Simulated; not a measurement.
# B₂F₄H₄N₂: a spread of methods and bases

Aim: run B₂F₄H₄N₂ under a spread of inputs, and see what each costs and gives.

Method: the settings change from run to run; program: unnamed code, Gaussian basis.

### Step 1. The molecule

The geometry comes from an earlier relaxation with PBE0-D4 in a triple-zeta def2 set; it is a stationary point, not always the lowest conformer.

SMILES `F[B-]1(F)[NH2+][B-](F)(F)[NH2+]1`, 12 atoms, charge 0, spin multiplicity 1.

Atoms are counted from 1 here; the program's logs count them from 0.

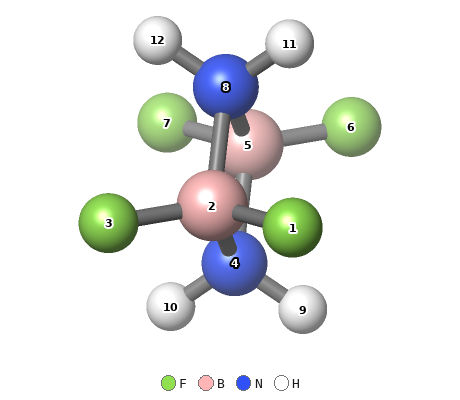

The structure; fluorine green, boron pink, nitrogen blue, hydrogen white; atoms are numbered from 1 in the order of the file.

### Step 2. PBE/6-31++G**

Options: multiplicity 3, D3(BJ) with three-body dispersion.

in.yaml reads:

```yaml
crystal:
  periodic: [false, false, false]
  atoms:
    - {symbol: F, position_ang: [0.729739, -0.635767, 1.945419]}
    - {symbol: B, position_ang: [0.750946, -0.588213, 0.584158]}
    - {symbol: F, position_ang: [1.741433, -1.300384, -0.022029]}
    - {symbol: N, position_ang: [0.694722, 0.916948, 0.046462]}
    - {symbol: B, position_ang: [-0.737535, 0.578652, -0.579630]}
    - {symbol: F, position_ang: [-1.729504, 1.292103, 0.022638]}
    - {symbol: F, position_ang: [-0.712811, 0.623589, -1.940910]}
    - {symbol: N, position_ang: [-0.682630, -0.925645, -0.039377]}
    - {symbol: H, position_ang: [0.679871, 1.622722, 0.773115]}
    - {symbol: H, position_ang: [1.408048, 1.147126, -0.635106]}
    - {symbol: H, position_ang: [-1.395252, -1.153321, 0.643775]}
    - {symbol: H, position_ang: [-0.670029, -1.632910, -0.764615]}
basis:
  gaussian: {orbitals: "6-31++G**"}
magnetization: {spin_polarized: true, initial_magnetization: 2}
hamiltonian: {xc: {name: PBE}, dispersion: d3bjatm}
output: {forces: true}
```

Command:

```sh
$ dft run in.yaml --threads 4 --pin off --events-out ev --progress --plain --max-ram 11315MiB
```

The program printed:

```text
Functional definition: PBE
  name "PBE"
  cite "Perdew, Burke & Ernzerhof, Phys. Rev. Lett. 77, 3865 (1996) doi:10.1103/PhysRevLett.77.3865"
  parent pbe
  parameter kappa = 0.804
  parameter beta = 0.06672455060314922
  exchange = pbe_x(kappa = kappa, mu = beta*pi^2/3)
  correlation = pbe_c(beta = beta)
1610 factors; their error is unknown
mean field evaluation 1: about -15234.7510 eV, gradient 6.6e1 eV
mean field evaluation 2: about -15192.1196 eV, gradient 1.1e2 eV
mean field evaluation 4: about -15251.9793 eV, gradient 1.6e1 eV
mean field evaluation 8: about -15252.7935 eV, gradient 2.0e-1 eV
mean field evaluation 16: about -15252.7196 eV, gradient 1.3e-2 eV
mean field evaluation 32: about -15251.4012 eV, gradient 2.2e0 eV
mean field evaluation 64: about -15250.2961 eV, gradient 5.8e-1 eV
mean field -15252.71960760 eV, -560.5271069145 hartree, gradient 1.9e-5 eV, S^2 2.001570; 6 other end points of the search recorded, 0 dependent functions left out
the calculation of the forces begins
reference -15252.71966493 eV, -560.5271090216 hartree; 33, 31 occupied and 143, 145 virtual orbitals, 1610 factors
Total energy: -15252.97235569 eV, -560.5363952355 hartree
Atom 0 at     0.729739    -0.635767     1.945419 Å, force    -0.133694     0.087923     0.257584 eV/Å
Atom 1 at     0.750946    -0.588213     0.584158 Å, force     0.399751    -0.313358     0.311590 eV/Å
Atom 2 at     1.741433    -1.300384    -0.022029 Å, force     0.132907    -0.087261    -0.259016 eV/Å
Atom 3 at     0.694722     0.916948     0.046462 Å, force    -0.254463    -0.341776    -0.017227 eV/Å
Atom 4 at    -0.737535     0.578652    -0.579630 Å, force    -0.399024     0.312880    -0.312938 eV/Å
Atom 5 at    -1.729504     1.292103     0.022638 Å, force    -0.132626     0.087083     0.258439 eV/Å
Atom 6 at    -0.712811     0.623589    -1.940910 Å, force     0.133977    -0.088136    -0.258142 eV/Å
Atom 7 at    -0.682630    -0.925645    -0.039377 Å, force     0.255804     0.340859     0.014568 eV/Å
Atom 8 at     0.679871     1.622722     0.773115 Å, force     0.041092     1.142156     1.092590 eV/Å
Atom 9 at     1.408048     1.147126    -0.635106 Å, force     1.132299     0.430234    -1.016813 eV/Å
Atom 10 at    -1.395252    -1.153321     0.643775 Å, force    -1.130967    -0.425841     1.019548 eV/Å
Atom 11 at    -0.670029    -1.632910    -0.764615 Å, force    -0.045055    -1.144762    -1.090183 eV/Å
Dipole moment:     0.000452    -0.000291    -0.000873 e Å
```

It took 26 s on 4 threads of Arm Neoverse V2, shared host.

Largest force 1.581 eV/Å, dipole 0.00 D, ⟨S²⟩ 2.002.

### Step 3. LC-wPBE/def2-TZVPP

Changes to in.yaml since step 2:

```diff
@@ -16,5 +16,4 @@
 basis:
-  gaussian: {orbitals: "6-31++G**"}
-magnetization: {spin_polarized: true, initial_magnetization: 2}
-hamiltonian: {xc: {name: PBE}, dispersion: d3bjatm}
+  gaussian: {orbitals: def2-TZVPP}
+hamiltonian: {xc: {name: LC-wPBE}}
 output: {forces: true}
```

Same command.

The program printed:

```text
Functional definition: LC-wPBE
  name "LC-wPBE"
  cite "Vydrov & Scuseria, J. Chem. Phys. 125, 234109 (2006) doi:10.1063/1.2409292"
  cite "Heyd & Scuseria, J. Chem. Phys. 120, 7274 (2004) doi:10.1063/1.1668634"
  cite "Ernzerhof & Perdew, J. Chem. Phys. 109, 3313 (1998) doi:10.1063/1.476928"
  cite "Perdew, Burke & Ernzerhof, Phys. Rev. Lett. 77, 3865 (1996) doi:10.1103/PhysRevLett.77.3865"
  parent pbe
  parameter omega = 0.4/bohr
  exchange = pbe_x_sr(omega) + exact_x_lr(omega)
  correlation = pbe_c
1508 factors; their error is unknown
470 factors; integrals over basis functions are off by at most 1.6e-5 eV
mean field evaluation 1: about -15265.0793 eV, gradient 7.4e1 eV
mean field evaluation 2: about -15267.8504 eV, gradient 6.6e1 eV
mean field evaluation 4: about -15273.4374 eV, gradient 3.1e0 eV
mean field evaluation 8: about -15273.4520 eV, gradient 5.1e-2 eV
mean field evaluation 16: about -15273.4366 eV, gradient 6.4e-5 eV
mean field -15273.43661293 eV, -561.2884428181 hartree, gradient 9.3e-6 eV, S^2 0.000000; 0 other end points of the search recorded, 0 dependent functions left out
the calculation of the forces begins
reference -15273.43661294 eV, -561.2884428184 hartree; 32, 32 occupied and 272, 272 virtual orbitals, 1508 factors
Total energy: -15273.43661294 eV, -561.2884428184 hartree
Atom 0 at     0.729739    -0.635767     1.945419 Å, force     0.003042    -0.011486     0.197487 eV/Å
Atom 1 at     0.750946    -0.588213     0.584158 Å, force    -0.216503     0.169615    -0.168196 eV/Å
Atom 2 at     1.741433    -1.300384    -0.022029 Å, force     0.146503    -0.105720    -0.080599 eV/Å
Atom 3 at     0.694722     0.916948     0.046462 Å, force     0.048746     0.064691     0.002523 eV/Å
Atom 4 at    -0.737535     0.578652    -0.579630 Å, force     0.215700    -0.169143     0.169775 eV/Å
Atom 5 at    -1.729504     1.292103     0.022638 Å, force    -0.146563     0.105782     0.080536 eV/Å
Atom 6 at    -0.712811     0.623589    -1.940910 Å, force    -0.002985     0.011428    -0.197441 eV/Å
Atom 7 at    -0.682630    -0.925645    -0.039377 Å, force    -0.048257    -0.065037    -0.003527 eV/Å
Atom 8 at     0.679871     1.622722     0.773115 Å, force    -0.008469    -0.042257    -0.031599 eV/Å
Atom 9 at     1.408048     1.147126    -0.635106 Å, force    -0.039582    -0.022310     0.028303 eV/Å
Atom 10 at    -1.395252    -1.153321     0.643775 Å, force     0.039530     0.021896    -0.028591 eV/Å
Atom 11 at    -0.670029    -1.632910    -0.764615 Å, force     0.008838     0.042541     0.031330 eV/Å
Dipole moment:    -0.001086     0.000714     0.002102 e Å
```

It took 4 s on 4 threads of Arm Neoverse V2, shared host.

Largest force 0.322 eV/Å, dipole 0.01 D.

### Step 4. wB97M-V/cc-pVDZ

Set apart from the defaults: charge -1, multiplicity 2, restricted open-shell orbitals, density fitting with cc-pVTZ-jkfit.

Changes to in.yaml since step 3:

```diff
@@ -16,4 +16,5 @@
 basis:
-  gaussian: {orbitals: def2-TZVPP}
-hamiltonian: {xc: {name: LC-wPBE}}
-output: {forces: true}
+  gaussian: {orbitals: cc-pVDZ, fitting: {mean_field: cc-pVTZ-jkfit}}
+total_charge: -1
+magnetization: {spin_polarized: false, initial_magnetization: 1}
+hamiltonian: {xc: {name: wB97M-V}}
```

Launched as before.

The program printed:

```text
Functional definition: wB97M-V
  name "wB97M-V"
  cite "Mardirossian & Head-Gordon, J. Chem. Phys. 144, 214110 (2016) doi:10.1063/1.4952647"
  cite "Becke, J. Chem. Phys. 107, 8554 (1997) doi:10.1063/1.475007"
  cite "Vydrov & Van Voorhis, J. Chem. Phys. 133, 244103 (2010) doi:10.1063/1.3521275"
  # Of w^i u^j: cxij and so on, Table III.
  parameter omega = 0.3/bohr
  parameter cx = 0.15
  parameter cx01 = 1.007
  parameter cx10 = 0.259
  parameter css00 = 0.443
  parameter css04 = -1.437
  parameter css10 = -4.535
  parameter css20 = -3.390
  parameter css43 = 4.278
  parameter cos00 = 1.000
  parameter cos10 = 1.358
  parameter cos20 = 2.924
  parameter cos21 = -8.812
  parameter cos60 = -1.390
  parameter cos61 = 9.142
  parameter b = 6.0
  parameter c = 0.01
  gx(w, u) = 1 - cx + cx01*u + cx10*w
  gss(w, u) = css00 + css04*u^4 + css10*w + css20*w^2 + css43*w^4*u^3
  gos(w, u) = cos00 + cos10*w + (cos20 + cos21*u)*w^2 + (cos60 + cos61*u)*w^6
  exchange = spin_sum(e_x_unif_sr(omega)*gx(b97_w, b97_u_x)) + cx*exact_x_sr(omega) + exact_x_lr(omega)
  correlation = spin_sum(e_c_pw_mod_same_spin*gss(b97_w, b97_u_same))
      + integral(e_c_pw_mod_opposite_spin*gos(b97_w_opposite, b97_u_opposite)) + vv10(b, c)
752 factors; integrals over basis functions are off by at most 1.6e-1 eV
752 factors; integrals over basis functions are off by at most 3.2e-7 eV
mean field evaluation 1: about -15264.7254 eV, gradient 4.3e1 eV
mean field evaluation 2: about -15264.7288 eV, gradient 4.3e1 eV
mean field evaluation 4: about -15268.6996 eV, gradient 2.2e0 eV
mean field evaluation 8: about -15268.7182 eV, gradient 4.0e-2 eV
mean field evaluation 16: about -15268.7182 eV, gradient 6.5e-5 eV
mean field evaluation 32: about -15038.9194 eV, gradient 1.5e2 eV
mean field evaluation 64: about -15268.6103 eV, gradient 3.2e0 eV
mean field -15268.71822690 eV, -561.1150453297 hartree, gradient 8.2e-6 eV, S^2 0.750000; 4 other end points of the search recorded, 0 dependent functions left out
reference -15268.71826653 eV, -561.1150467859 hartree; 33, 32 occupied and 99, 100 virtual orbitals, 752 factors
Total energy: -15268.71826653 eV, -561.1150467859 hartree
```

It took 22 s on 4 threads of Arm Neoverse V2, shared host; peak memory 0.8 GiB.

### Step 5. HSE06/cc-pVDZ

This run has atoms shaken by 0.03 Å, density fitting with cc-pVTZ-jkfit, D3(BJ) with three-body dispersion.

in.yaml reads:

```yaml
crystal:
  periodic: [false, false, false]
  atoms:
    - {symbol: F, position_ang: [0.718032, -0.612945, 1.951192]}
    - {symbol: B, position_ang: [0.750185, -0.627548, 0.602253]}
    - {symbol: F, position_ang: [1.755901, -1.303109, 0.004592]}
    - {symbol: N, position_ang: [0.719946, 0.913663, 0.050026]}
    - {symbol: B, position_ang: [-0.721068, 0.606441, -0.631785]}
    - {symbol: F, position_ang: [-1.742305, 1.269050, -0.003834]}
    - {symbol: F, position_ang: [-0.743614, 0.670315, -1.920445]}
    - {symbol: N, position_ang: [-0.671540, -0.936581, -0.027871]}
    - {symbol: H, position_ang: [0.682661, 1.621152, 0.797627]}
    - {symbol: H, position_ang: [1.297941, 1.071046, -0.713447]}
    - {symbol: H, position_ang: [-1.399948, -1.133029, 0.643582]}
    - {symbol: H, position_ang: [-0.728261, -1.593969, -0.799836]}
basis:
  gaussian: {orbitals: cc-pVDZ, fitting: {mean_field: cc-pVTZ-jkfit}}
hamiltonian: {xc: {name: HSE06}, dispersion: d3bjatm}
```

The command is unchanged.

The program printed:

```text
Functional definition: HSE06
  name "HSE06"
  cite "Heyd, Scuseria & Ernzerhof, J. Chem. Phys. 118, 8207 (2003) doi:10.1063/1.1564060"
  cite "Krukau, Vydrov, Izmaylov & Scuseria, J. Chem. Phys. 125, 224106 (2006) doi:10.1063/1.2404663"
  cite "Heyd & Scuseria, J. Chem. Phys. 120, 7274 (2004) doi:10.1063/1.1668634"
  cite "Ernzerhof & Perdew, J. Chem. Phys. 109, 3313 (1998) doi:10.1063/1.476928"
  cite "Perdew, Burke & Ernzerhof, Phys. Rev. Lett. 77, 3865 (1996) doi:10.1103/PhysRevLett.77.3865"
  parent pbe
  parameter a = 0.25
  parameter omega = 0.11/bohr
  # The whole range is PBE's own exchange, as in plane waves. The composition of these papers is wPBEh.
  exchange = pbe_x - a*pbe_x_sr(omega) + a*exact_x_sr(omega)
  correlation = pbe_c
752 factors; integrals over basis functions are off by at most 1.6e-1 eV
752 factors; integrals over basis functions are off by at most 1.8e-7 eV
mean field evaluation 1: about -15251.4569 eV, gradient 6.9e1 eV
mean field evaluation 2: about -15247.7780 eV, gradient 8.1e1 eV
mean field evaluation 4: about -15259.4096 eV, gradient 2.2e0 eV
mean field evaluation 8: about -15259.4180 eV, gradient 2.5e-2 eV
mean field -15259.41796568 eV, -560.7732670336 hartree, gradient 2.6e-5 eV, S^2 0.000000; 0 other end points of the search recorded, 0 dependent functions left out
reference -15259.41800036 eV, -560.7732683084 hartree; 32, 32 occupied and 100, 100 virtual orbitals, 752 factors
Total energy: -15259.57152396 eV, -560.7789101964 hartree
```

It took 1.4 s on 4 threads of Arm Neoverse V2, shared host.

### Step 6. RPA/pcseg-2

Set apart from the defaults: correlated electrons set to outside_noble_gas.

in.yaml reads:

```yaml
crystal:
  periodic: [false, false, false]
  atoms:
    - {symbol: F, position_ang: [0.729739, -0.635767, 1.945419]}
    - {symbol: B, position_ang: [0.750946, -0.588213, 0.584158]}
    - {symbol: F, position_ang: [1.741433, -1.300384, -0.022029]}
    - {symbol: N, position_ang: [0.694722, 0.916948, 0.046462]}
    - {symbol: B, position_ang: [-0.737535, 0.578652, -0.579630]}
    - {symbol: F, position_ang: [-1.729504, 1.292103, 0.022638]}
    - {symbol: F, position_ang: [-0.712811, 0.623589, -1.940910]}
    - {symbol: N, position_ang: [-0.682630, -0.925645, -0.039377]}
    - {symbol: H, position_ang: [0.679871, 1.622722, 0.773115]}
    - {symbol: H, position_ang: [1.408048, 1.147126, -0.635106]}
    - {symbol: H, position_ang: [-1.395252, -1.153321, 0.643775]}
    - {symbol: H, position_ang: [-0.670029, -1.632910, -0.764615]}
basis:
  gaussian: {orbitals: pcseg-2}
hamiltonian: {xc: {name: HF}}
correlation: {method: rpa, electrons: outside_noble_gas}
```

Launched as before.

The program printed:

```text
Functional definition: HF
  name "HF"
  cite "Fock, Z. Phys. 61, 126 (1930) doi:10.1007/BF01340294"
  parent pbe
  exchange = exact_x
  correlation = 0
1802 factors; integrals over basis functions are off by at most 6.3e-4 eV
mean field evaluation 1: about -15203.9634 eV, gradient 5.6e1 eV
mean field evaluation 2: about -15204.1361 eV, gradient 5.6e1 eV
mean field evaluation 4: about -15209.7463 eV, gradient 3.9e0 eV
mean field evaluation 8: about -15209.7999 eV, gradient 2.9e-1 eV
mean field -15209.80018623 eV, -558.9498472711 hartree, gradient 2.6e-6 eV, S^2 0.000000; 0 other end points of the search recorded, 0 dependent functions left out
8 core orbitals not correlated: weight in the atoms' cores, before any rotation towards them, 1.000 or more for the frozen orbitals, at most 0.000 for the correlated occupied ones
reference -15209.80018623 eV, -558.9498472711 hartree; 24, 24 occupied and 264, 264 virtual orbitals, 1802 factors
Total energy: -15259.75741987 eV, -560.7857417450 hartree
```

Run time: 6 s. Hardware: 4 threads of Arm Neoverse V2, shared host; peak memory 0.94 GiB.

### Step 7. B2PLYP/6-31G

Options: atoms shaken by 0.15 Å, relativity set to scalar.

in.yaml reads:

```yaml
crystal:
  periodic: [false, false, false]
  atoms:
    - {symbol: F, position_ang: [0.632721, -0.314445, 2.215755]}
    - {symbol: B, position_ang: [0.884952, -0.472522, 0.494920]}
    - {symbol: F, position_ang: [1.452702, -1.192691, -0.156416]}
    - {symbol: N, position_ang: [0.625547, 0.716198, -0.026387]}
    - {symbol: B, position_ang: [-0.779457, 0.585925, -0.531680]}
    - {symbol: F, position_ang: [-1.606414, 1.151369, -0.094070]}
    - {symbol: F, position_ang: [-0.548510, 0.643316, -1.964818]}
    - {symbol: N, position_ang: [-0.750300, -0.747587, 0.204683]}
    - {symbol: H, position_ang: [0.587354, 1.574579, 0.906505]}
    - {symbol: H, position_ang: [1.326110, 1.070114, -0.339044]}
    - {symbol: H, position_ang: [-1.199105, -1.072930, 0.771303]}
    - {symbol: H, position_ang: [-0.697183, -1.576105, -0.975253]}
basis:
  gaussian: {orbitals: 6-31G}
hamiltonian: {xc: {name: B2PLYP}, pseudopotentials: {relativity: scalar}}
```

Launched as before.

The program printed:

```text
Functional definition: B2PLYP
  name "B2PLYP"
  cite "Grimme, J. Chem. Phys. 124, 034108 (2006) doi:10.1063/1.2148954"
  cite "Becke, Phys. Rev. A 38, 3098 (1988) doi:10.1103/PhysRevA.38.3098"
  cite "Lee, Yang & Parr, Phys. Rev. B 37, 785 (1988) doi:10.1103/PhysRevB.37.785"
  parameter a = 0.53
  parameter c = 0.27
  exchange = (1 - a)*b88_x + a*exact_x
  correlation = (1 - c)*lyp_c + c*(mp2_os + mp2_ss)
944 factors; integrals over basis functions are off by at most 1.7e-4 eV
mean field evaluation 1: about -15234.5168 eV, gradient 6.9e1 eV
mean field evaluation 2: about -15234.5160 eV, gradient 6.9e1 eV
mean field evaluation 4: about -15243.6952 eV, gradient 6.4e0 eV
mean field evaluation 8: about -15243.7686 eV, gradient 3.7e-1 eV
mean field evaluation 16: about -15243.7689 eV, gradient 7.0e-5 eV
mean field -15243.76889618 eV, -560.1981743369 hartree, gradient 2.9e-6 eV, S^2 0.000000; 0 other end points of the search recorded, 0 dependent functions left out
8 core orbitals not correlated: weight in the atoms' cores, before any rotation towards them, 1.000 or more for the frozen orbitals, at most 0.000 for the correlated occupied ones
reference -15243.76901265 eV, -560.1981786173 hartree; 24, 24 occupied and 48, 48 virtual orbitals, 944 factors
second order -27.35287847 eV of doubles, -0.00000000 eV of singles
Total energy: -15251.15428984 eV, -560.4695825480 hartree
Relativity: scalar
```

Wall time 1.3 s (4 threads of Arm Neoverse V2, shared host).

### Step 8. HF/aug-cc-pVTZ

Set apart from the defaults: charge -1, multiplicity 2, density fitting with def2-universal-jkfit, the search for lower states set to light.

in.yaml reads:

```yaml
crystal:
  periodic: [false, false, false]
  atoms:
    - {symbol: F, position_ang: [0.729739, -0.635767, 1.945419]}
    - {symbol: B, position_ang: [0.750946, -0.588213, 0.584158]}
    - {symbol: F, position_ang: [1.741433, -1.300384, -0.022029]}
    - {symbol: N, position_ang: [0.694722, 0.916948, 0.046462]}
    - {symbol: B, position_ang: [-0.737535, 0.578652, -0.579630]}
    - {symbol: F, position_ang: [-1.729504, 1.292103, 0.022638]}
    - {symbol: F, position_ang: [-0.712811, 0.623589, -1.940910]}
    - {symbol: N, position_ang: [-0.682630, -0.925645, -0.039377]}
    - {symbol: H, position_ang: [0.679871, 1.622722, 0.773115]}
    - {symbol: H, position_ang: [1.408048, 1.147126, -0.635106]}
    - {symbol: H, position_ang: [-1.395252, -1.153321, 0.643775]}
    - {symbol: H, position_ang: [-0.670029, -1.632910, -0.764615]}
basis:
  gaussian: {orbitals: aug-cc-pVTZ, fitting: {mean_field: def2-universal-jkfit}}
total_charge: -1
magnetization: {spin_polarized: true, initial_magnetization: 1}
hamiltonian: {xc: {name: HF}}
scf: {lower_state_search: light}
output: {forces: true}
```

The command is unchanged.

The program printed:

```text
Functional definition: HF
  name "HF"
  cite "Fock, Z. Phys. 61, 126 (1930) doi:10.1007/BF01340294"
  parent pbe
  exchange = exact_x
  correlation = 0
684 factors; integrals over basis functions are off by at most 8.9e-1 eV
mean field evaluation 1: about -15205.0200 eV, gradient 3.1e1 eV
mean field evaluation 2: about -15208.7811 eV, gradient 1.3e1 eV
mean field evaluation 4: about -15209.3757 eV, gradient 6.8e-1 eV
mean field evaluation 8: about -15209.3825 eV, gradient 1.5e-5 eV
mean field evaluation 16: about -15209.3662 eV, gradient 2.4e-1 eV
mean field evaluation 32: about -15209.3662 eV, gradient 2.4e-1 eV
mean field evaluation 64: about -15208.8696 eV, gradient 3.4e-1 eV
mean field evaluation 96: about -15208.8830 eV, gradient 7.2e-1 eV
mean field evaluation 128: about -15208.3733 eV, gradient 7.0e-1 eV
mean field -15209.38246886 eV, -558.9344964411 hartree, gradient 4.2e-6 eV, S^2 0.750083; 3 other end points of the search recorded, 0 dependent functions left out
the calculation of the forces begins
reference -15209.38246886 eV, -558.9344964411 hartree; 33, 32 occupied and 427, 428 virtual orbitals, 684 factors
Total energy: -15209.38246886 eV, -558.9344964411 hartree
Atom 0 at     0.729739    -0.635767     1.945419 Å, force     0.095800    -0.045180    -0.567799 eV/Å
Atom 1 at     0.750946    -0.588213     0.584158 Å, force     0.186977    -0.146733     0.148194 eV/Å
Atom 2 at     1.741433    -1.300384    -0.022029 Å, force    -0.374795     0.263953     0.349031 eV/Å
Atom 3 at     0.694722     0.916948     0.046462 Å, force     0.238924     0.319050     0.014325 eV/Å
Atom 4 at    -0.737535     0.578652    -0.579630 Å, force    -0.188465     0.147652    -0.145288 eV/Å
Atom 5 at    -1.729504     1.292103     0.022638 Å, force     0.376747    -0.265431    -0.348123 eV/Å
Atom 6 at    -0.712811     0.623589    -1.940910 Å, force    -0.097316     0.046374     0.566024 eV/Å
Atom 7 at    -0.682630    -0.925645    -0.039377 Å, force    -0.238379    -0.319435    -0.015434 eV/Å
Atom 8 at     0.679871     1.622722     0.773115 Å, force     0.068368    -0.378303    -0.466827 eV/Å
Atom 9 at     1.408048     1.147126    -0.635106 Å, force    -0.403313    -0.070257     0.445456 eV/Å
Atom 10 at    -1.395252    -1.153321     0.643775 Å, force     0.402643     0.068809    -0.445965 eV/Å
Atom 11 at    -0.670029    -1.632910    -0.764615 Å, force    -0.067190     0.379501     0.466408 eV/Å
Dipole moment:     0.002284    -0.001493    -0.004418 e Å
```

Wall time 60 s (4 threads of Arm Neoverse V2, shared host); peak memory 1.3 GiB.

Largest force 0.605 eV/Å, ⟨S²⟩ 0.750.

(Part 1 of 2 ends here.)
